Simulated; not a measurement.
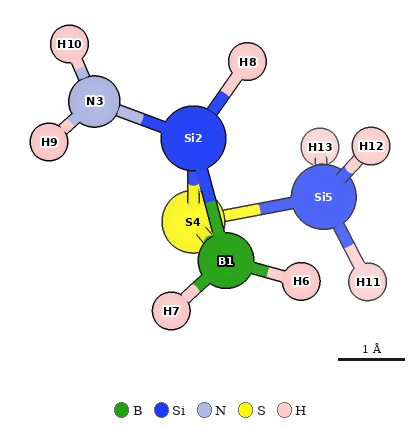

**Figure 1.** The structure as given in the input (ball-and-stick view, seen at a tilt; atoms are numbered from 1 in the order of the input).

BSi$_{2}$NH$_{8}$S: molecular dynamics (part 1 of 2)

The run: molecular dynamics of BSi$_{2}$NH$_{8}$S. Method and program: RKS revPBE-d4/6-31G*.

The geometry comes from this level: PBE0-D4/def2-TZVP. Figures and captions count atoms from 1; the log counts them from 0 in places.

### Input file
```yaml
crystal:
  periodic: [false, false, false]
  atoms:
    - {symbol: B, position_ang: [-0.929647, 1.152262, -0.223074]}
    - {symbol: Si, position_ang: [0.395479, 0.456469, 1.013884]}
    - {symbol: N, position_ang: [1.710644, 1.350395, 1.593713]}
    - {symbol: S, position_ang: [0.440451, 0.021308, -1.266674]}
    - {symbol: Si, position_ang: [-0.714230, -1.781890, -1.293803]}
    - {symbol: H, position_ang: [-2.016555, 0.652840, -0.288059]}
    - {symbol: H, position_ang: [-0.782544, 2.292526, -0.561610]}
    - {symbol: H, position_ang: [0.456202, -0.883891, 1.641289]}
    - {symbol: H, position_ang: [1.816048, 2.327799, 1.378827]}
    - {symbol: H, position_ang: [2.560139, 0.931773, 1.933217]}
    - {symbol: H, position_ang: [-1.822725, -1.609638, -2.262328]}
    - {symbol: H, position_ang: [-1.259672, -2.043168, 0.061267]}
    - {symbol: H, position_ang: [0.166809, -2.901483, -1.711949]}
basis:
  gaussian: {orbitals: "6-31G*"}
hamiltonian: {xc: {name: revPBE}, dispersion: d4}
md: {timestep: 1 fs, n_steps: 20, ensemble: nve, temperature: 300, initial_velocities: maxwell_boltzmann, seed: 471}
```

Machine: 4 threads of Intel Xeon, 15 GiB of memory available, shared host.

Launched with:
```bash
dft run in.yaml --threads 4 --pin off --events-out ev --progress --plain --max-ram 10444MiB
```

### What the program printed
```
Functional definition: revPBE
  name "revPBE"
  cite "Zhang & Yang, Phys. Rev. Lett. 80, 890 (1998) doi:10.1103/PhysRevLett.80.890"
  cite "Perdew, Burke & Ernzerhof, Phys. Rev. Lett. 77, 3865 (1996) doi:10.1103/PhysRevLett.77.3865"
  parameter kappa = 1.245
  parameter beta = 0.06672455060314922
  exchange = pbe_x(kappa = kappa, mu = beta*pi^2/3)
  correlation = pbe_c(beta = beta)
1303 factors; their error is unknown
mean field evaluation 1: about -28871.8878 eV, gradient 6.3e1 eV
mean field evaluation 2: about -28842.5035 eV, gradient 1.2e2 eV
mean field evaluation 4: about -28880.6349 eV, gradient 1.0e1 eV
mean field evaluation 8: about -28880.9731 eV, gradient 1.7e-1 eV
mean field evaluation 16: about -28880.8711 eV, gradient 3.9e-4 eV
mean field -28880.87107384 eV, -1061.3524358062 hartree, gradient 2.5e-5 eV, S^2 0.000000; 0 other end points of the search recorded, 0 dependent functions left out
the calculation of the forces begins
reference -28880.87112604 eV, -1061.3524377244 hartree; 32, 32 occupied and 71, 71 virtual orbitals, 1303 factors
md step     0: t =     0.00 fs  T =   300.0 K  F+E_penalty+E_count = -28881.88860095 eV  E_kin = 0.426558 eV  conserved = -28881.46204296 eV  (29 SCF iters)
these checks for a lower state are left out or cut short: starts, cluster_reference, orbital_swaps, neighbouring_geometries, increment
1303 factors; their error is unknown
mean field -28880.86402874 eV, -1061.3521769034 hartree, gradient 7.5e-6 eV, S^2 0.000000; 0 other end points of the search recorded, 0 dependent functions left out
[... from here on the field's lines of each further geometry are left out, up to the last ...]
md step     1: t =     1.00 fs  T =   292.7 K  F+E_penalty+E_count = -28881.87798537 eV  E_kin = 0.416186 eV  conserved = -28881.46179902 eV  (31 SCF iters, 5 dispersion substeps)
md step     2: t =     2.00 fs  T =   273.3 K  F+E_penalty+E_count = -28881.84958923 eV  E_kin = 0.388586 eV  conserved = -28881.46100368 eV  (31 SCF iters, 5 dispersion substeps)
md step     3: t =     3.00 fs  T =   249.8 K  F+E_penalty+E_count = -28881.81545332 eV  E_kin = 0.355134 eV  conserved = -28881.46031965 eV  (31 SCF iters, 5 dispersion substeps)
md step     4: t =     4.00 fs  T =   228.9 K  F+E_penalty+E_count = -28881.78585481 eV  E_kin = 0.325477 eV  conserved = -28881.46037766 eV  (32 SCF iters, 5 dispersion substeps)
md step     5: t =     5.00 fs  T =   210.7 K  F+E_penalty+E_count = -28881.76045869 eV  E_kin = 0.299643 eV  conserved = -28881.46081551 eV  (31 SCF iters, 5 dispersion substeps)
md step     6: t =     6.00 fs  T =   191.0 K  F+E_penalty+E_count = -28881.73258872 eV  E_kin = 0.271550 eV  conserved = -28881.46103919 eV  (31 SCF iters, 5 dispersion substeps)
md step     7: t =     7.00 fs  T =   167.0 K  F+E_penalty+E_count = -28881.69821783 eV  E_kin = 0.237487 eV  conserved = -28881.46073063 eV  (31 SCF iters, 5 dispersion substeps)
md step     8: t =     8.00 fs  T =   142.0 K  F+E_penalty+E_count = -28881.66174505 eV  E_kin = 0.201875 eV  conserved = -28881.45987038 eV  (31 SCF iters, 5 dispersion substeps)
md step     9: t =     9.00 fs  T =   124.4 K  F+E_penalty+E_count = -28881.63606327 eV  E_kin = 0.176934 eV  conserved = -28881.45912895 eV  (31 SCF iters, 5 dispersion substeps)
md step    10: t =    10.00 fs  T =   121.4 K  F+E_penalty+E_count = -28881.63201963 eV  E_kin = 0.172603 eV  conserved = -28881.45941668 eV  (31 SCF iters, 5 dispersion substeps)
md step    11: t =    11.00 fs  T =   130.0 K  F+E_penalty+E_count = -28881.64535045 eV  E_kin = 0.184829 eV  conserved = -28881.46052105 eV  (32 SCF iters, 5 dispersion substeps)
md step    12: t =    12.00 fs  T =   139.7 K  F+E_penalty+E_count = -28881.65987654 eV  E_kin = 0.198577 eV  conserved = -28881.46129957 eV  (32 SCF iters, 5 dispersion substeps)
md step    13: t =    13.00 fs  T =   142.9 K  F+E_penalty+E_count = -28881.66427711 eV  E_kin = 0.203215 eV  conserved = -28881.46106217 eV  (31 SCF iters, 5 dispersion substeps)
md step    14: t =    14.00 fs  T =   142.4 K  F+E_penalty+E_count = -28881.66259570 eV  E_kin = 0.202501 eV  conserved = -28881.46009513 eV  (31 SCF iters, 5 dispersion substeps)
md step    15: t =    15.00 fs  T =   147.6 K  F+E_penalty+E_count = -28881.66937958 eV  E_kin = 0.209867 eV  conserved = -28881.45951298 eV  (31 SCF iters, 5 dispersion substeps)
md step    16: t =    16.00 fs  T =   163.5 K  F+E_penalty+E_count = -28881.69271431 eV  E_kin = 0.232466 eV  conserved = -28881.46024794 eV  (32 SCF iters, 5 dispersion substeps)
md step    17: t =    17.00 fs  T =   182.9 K  F+E_penalty+E_count = -28881.72163344 eV  E_kin = 0.260087 eV  conserved = -28881.46154666 eV  (32 SCF iters, 5 dispersion substeps)
md step    18: t =    18.00 fs  T =   193.5 K  F+E_penalty+E_count = -28881.73713446 eV  E_kin = 0.275177 eV  conserved = -28881.46195701 eV  (30 SCF iters, 5 dispersion substeps)
md step    19: t =    19.00 fs  T =   190.5 K  F+E_penalty+E_count = -28881.73233512 eV  E_kin = 0.270842 eV  conserved = -28881.46149346 eV  (31 SCF iters, 5 dispersion substeps)
the calculation of the forces begins
reference -28880.72757486 eV, -1061.3471623159 hartree; 32, 32 occupied and 71, 71 virtual orbitals, 1303 factors
1303 factors; their error is unknown
mean field evaluation 192: about -28880.7275 eV, gradient 4.3e-2 eV
mean field -28880.72752220 eV, -1061.3471603807 hartree, gradient 1.4e-5 eV, S^2 0.000000; 1 other end points of the search recorded, 0 dependent functions left out
the calculation of the forces begins
reference -28880.72757486 eV, -1061.3471623159 hartree; 32, 32 occupied and 71, 71 virtual orbitals, 1303 factors
md step    20: t =    20.00 fs  T =   177.6 K  F+E_penalty+E_count = -28881.71341211 eV  E_kin = 0.252519 eV  conserved = -28881.46089357 eV  (30 SCF iters, 5 dispersion substeps)
```

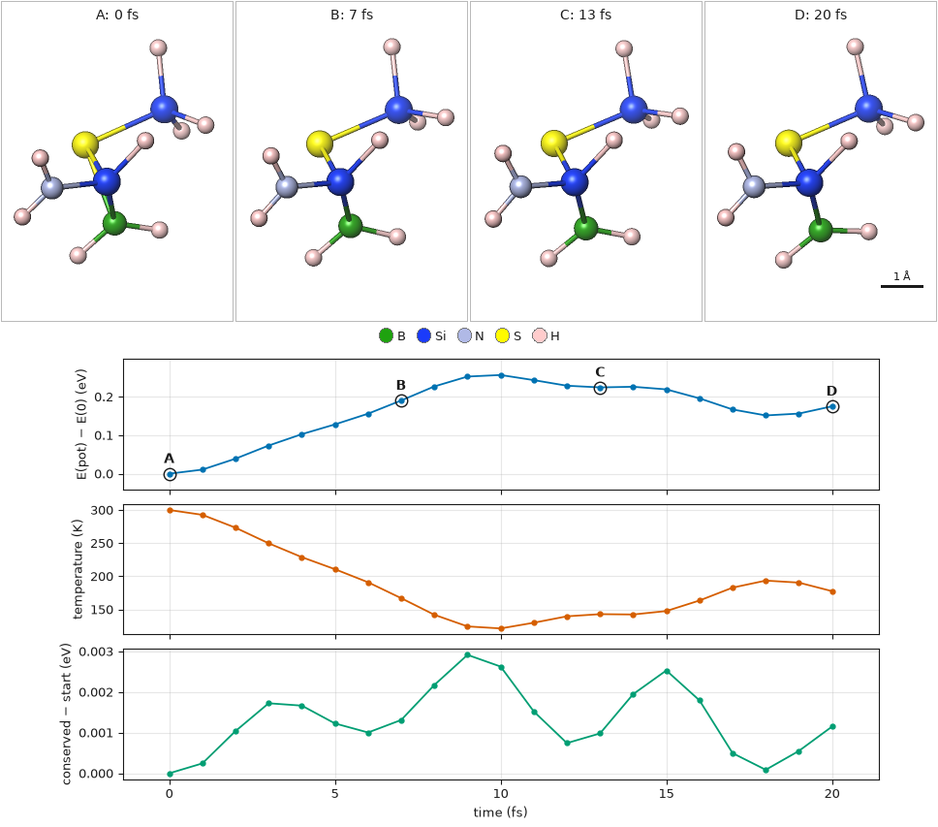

**Figure 2.** Frames of the molecular dynamics (ball-and-stick, seen at a tilt) above the curves, on which the letters mark them. The trajectory kept here has 21 frames over 20 fs. The temperature starts at 300 K, ranges from 121 to 300 K and averages 157 K over the second half. The potential energy ends 0.175 eV above its first value. The conserved quantity stays within 0.0029 eV. After an unweighted best fit of the last frame on the first, the root-mean-square displacement is 0.15 Å, and H10 has moved furthest (0.25 Å).

```
Total energy: -28881.71346477 eV, -1061.3833931019 hartree
Atom 0 at    -1.073509     1.245848    -0.178816 Å, force     0.265954    -0.978267     0.123342 eV/Å
Atom 1 at     0.389089     0.489672     0.986269 Å, force     0.351979     0.681850     0.226556 eV/Å
Atom 2 at     1.787056     1.344663     1.657019 Å, force    -1.006656    -0.512445    -0.346913 eV/Å
Atom 3 at     0.474509    -0.007454    -1.255181 Å, force    -0.548255     0.453559    -0.001104 eV/Å
Atom 4 at    -0.728591    -1.809775    -1.315477 Å, force     0.197578    -0.473507    -0.059662 eV/Å
Atom 5 at    -2.138106     0.596648    -0.224936 Å, force     0.691818     0.520012    -0.002497 eV/Å
Atom 6 at    -0.932813     2.346099    -0.642611 Å, force    -0.111575     0.044171     0.071653 eV/Å
Atom 7 at     0.422771    -0.881303     1.566769 Å, force    -0.039614    -0.079292     0.155508 eV/Å
Atom 8 at     1.867919     2.346347     1.532735 Å, force    -0.048995     0.339880    -0.144256 eV/Å
Atom 9 at     2.703969     0.911625     1.679457 Å, force     0.210770    -0.233168     0.057128 eV/Å
Atom 10 at    -1.797420    -1.694478    -2.388503 Å, force     0.279504     0.005777     0.283326 eV/Å
Atom 11 at    -1.369878    -2.187646     0.021838 Å, force     0.262851     0.237390    -0.441681 eV/Å
Atom 12 at     0.337191    -2.827884    -1.700679 Å, force    -0.505360    -0.005959     0.078600 eV/Å
Dipole moment:     0.345326    -0.108702     0.202927 e Å
```

### Trajectory as extended XYZ (Å, eV, eV/Å), 21 frames, from step=0 to step=20
```
13
Properties=species:S:1:pos:R:3:forces:R:3 step=0 time_fs=0.0 energy=-28881.88860 temperature=300.0
B    -0.9296    1.1523   -0.2231   -0.0694   0.0703  -0.0509
Si    0.3955    0.4565    1.0139   -0.5489  -0.1536   0.1490
N     1.7106    1.3504    1.5937    0.1280   0.1037   0.2544
S     0.4405    0.0213   -1.2667    0.3484   0.1336  -0.3911
Si   -0.7142   -1.7819   -1.2938   -0.0824  -0.1161  -0.0514
H    -2.0166    0.6528   -0.2881   -0.2367  -0.0788   0.0008
H    -0.7825    2.2925   -0.5616    0.0030   0.2434  -0.0572
H     0.4562   -0.8839    1.6413    0.0617  -0.2471   0.1030
H     1.8160    2.3278    1.3788    0.0533   0.5544  -0.1169
H     2.5601    0.9318    1.9332    0.5064  -0.2271   0.1814
H    -1.8227   -1.6096   -2.2623   -0.2055   0.0041  -0.1621
H    -1.2597   -2.0432    0.0613   -0.1021  -0.0651   0.2148
H     0.1668   -2.9015   -1.7119    0.1440  -0.2217  -0.0736
13
Properties=species:S:1:pos:R:3:forces:R:3 step=1 time_fs=1.0 energy=-28881.87798 temperature=292.7
B    -0.9420    1.1542   -0.2226    0.5888   0.5359  -0.0106
Si    0.3982    0.4594    1.0124   -0.7547  -0.1309   0.0194
N     1.7108    1.3457    1.5956    0.3569   0.2932   0.2973
S     0.4429    0.0189   -1.2653    0.2236   0.1689  -0.3743
Si   -0.7152   -1.7793   -1.2937   -0.0365  -0.4544  -0.0748
H    -2.0156    0.6791   -0.2754   -0.7135  -0.3723  -0.0489
H    -0.7946    2.3029   -0.5712    0.0089   0.0133   0.0156
H     0.4570   -0.8757    1.6366    0.0537  -0.3614   0.1447
H     1.8062    2.3273    1.3833    0.0586   0.4546  -0.0847
H     2.5724    0.9334    1.9213    0.3777  -0.1872   0.1308
H    -1.8142   -1.6432   -2.2845   -0.1762   0.0722  -0.0789
H    -1.2609   -2.0824    0.0620   -0.0653   0.0443   0.0802
H     0.1709   -2.9063   -1.7178    0.0780  -0.0763  -0.0157
13
Properties=species:S:1:pos:R:3:forces:R:3 step=2 time_fs=2.0 energy=-28881.84959 temperature=273.3
B    -0.9539    1.1565   -0.2221    1.0844   0.9008   0.0126
Si    0.4007    0.4623    1.0110   -0.9357  -0.1613  -0.0723
N     1.7112    1.3411    1.5978    0.7425   0.5793   0.3555
S     0.4454    0.0166   -1.2641    0.1031   0.2014  -0.3611
Si   -0.7162   -1.7770   -1.2937   -0.0334  -0.7997  -0.1115
H    -2.0214    0.7019   -0.2633   -1.0362  -0.5820  -0.0815
H    -0.8065    2.3133   -0.5807    0.0146  -0.1958   0.0833
H     0.4583   -0.8709    1.6334    0.0419  -0.4133   0.1579
H     1.7969    2.3311    1.3870    0.0571   0.1627  -0.0124
H     2.5882    0.9332    1.9106    0.0842  -0.0635   0.0225
H    -1.8074   -1.6761   -2.3074   -0.1115   0.1371   0.0354
H    -1.2628   -2.1213    0.0635   -0.0184   0.1609  -0.0733
H     0.1756   -2.9118   -1.7237    0.0074   0.0734   0.0448
13
Properties=species:S:1:pos:R:3:forces:R:3 step=3 time_fs=3.0 energy=-28881.81545 temperature=249.8
B    -0.9648    1.1597   -0.2216    1.2509   1.0626   0.0283
Si    0.4029    0.4651    1.0095   -1.0811  -0.2507  -0.1172
N     1.7121    1.3370    1.6001    1.1240   0.8767   0.3992
S     0.4480    0.0144   -1.2630   -0.0088   0.2324  -0.3498
Si   -0.7172   -1.7749   -1.2937   -0.0601  -1.1228  -0.1649
H    -2.0372    0.7190   -0.2519   -1.0461  -0.6460  -0.0953
H    -0.8183    2.3219   -0.5893    0.0229  -0.3430   0.1324
H     0.4601   -0.8701    1.6317    0.0262  -0.3912   0.1382
H     1.7881    2.3365    1.3906    0.0622  -0.1716   0.0666
H     2.6049    0.9325    1.9001   -0.2348   0.0718  -0.0845
H    -1.8016   -1.7077   -2.3299   -0.0306   0.2012   0.1633
H    -1.2649   -2.1586    0.0643    0.0271   0.2759  -0.2151
H     0.1805   -2.9166   -1.7293   -0.0518   0.2047   0.0988
13
Properties=species:S:1:pos:R:3:forces:R:3 step=4 time_fs=4.0 energy=-28881.78585 temperature=228.9
B    -0.9746    1.1639   -0.2211    1.0619   1.0009   0.0509
Si    0.4046    0.4679    1.0080   -1.1826  -0.3872  -0.1152
N     1.7138    1.3335    1.6028    1.3563   1.0961   0.4080
S     0.4505    0.0122   -1.2620   -0.1093   0.2634  -0.3384
Si   -0.7182   -1.7731   -1.2937   -0.0988  -1.3985  -0.2322
H    -2.0629    0.7300   -0.2415   -0.7203  -0.5651  -0.0980
H    -0.8299    2.3272   -0.5967    0.0347  -0.4081   0.1555
H     0.4621   -0.8731    1.6312    0.0072  -0.3012   0.0894
H     1.7799    2.3402    1.3948    0.0802  -0.4040   0.1223
H     2.6193    0.9324    1.8888   -0.4490   0.1567  -0.1458
H    -1.7961   -1.7373   -2.3509    0.0466   0.2650   0.2847
H    -1.2667   -2.1932    0.0630    0.0617   0.3803  -0.3210
H     0.1849   -2.9195   -1.7339   -0.0885   0.3018   0.1397
13
Properties=species:S:1:pos:R:3:forces:R:3 step=5 time_fs=5.0 energy=-28881.76046 temperature=210.7
B    -0.9834    1.1689   -0.2206    0.6505   0.7688   0.0937
Si    0.4060    0.4705    1.0065   -1.2371  -0.5450  -0.0758
N     1.7164    1.3307    1.6057    1.3604   1.1812   0.3765
S     0.4531    0.0101   -1.2611   -0.1980   0.2947  -0.3249
Si   -0.7193   -1.7719   -1.2938   -0.1321  -1.6073  -0.3073
H    -2.0956    0.7356   -0.2320   -0.1910  -0.3989  -0.0995
H    -0.8412    2.3286   -0.6026    0.0498  -0.3858   0.1499
H     0.4641   -0.8789    1.6317   -0.0137  -0.1648   0.0220
H     1.7725    2.3401    1.4002    0.1097  -0.4506   0.1394
H     2.6294    0.9338    1.8761   -0.4842   0.1599  -0.1441
H    -1.7902   -1.7644   -2.3692    0.1036   0.3266   0.3822
H    -1.2679   -2.2242    0.0587    0.0790   0.4657  -0.3760
H     0.1884   -2.9195   -1.7371   -0.0969   0.3555   0.1638
```

Time and hardware: the run behind this (13 atoms in its input) took 19 s of wall time on 4 threads of Intel Xeon 6975P-C. The machine was shared with other jobs. The program was a development build.
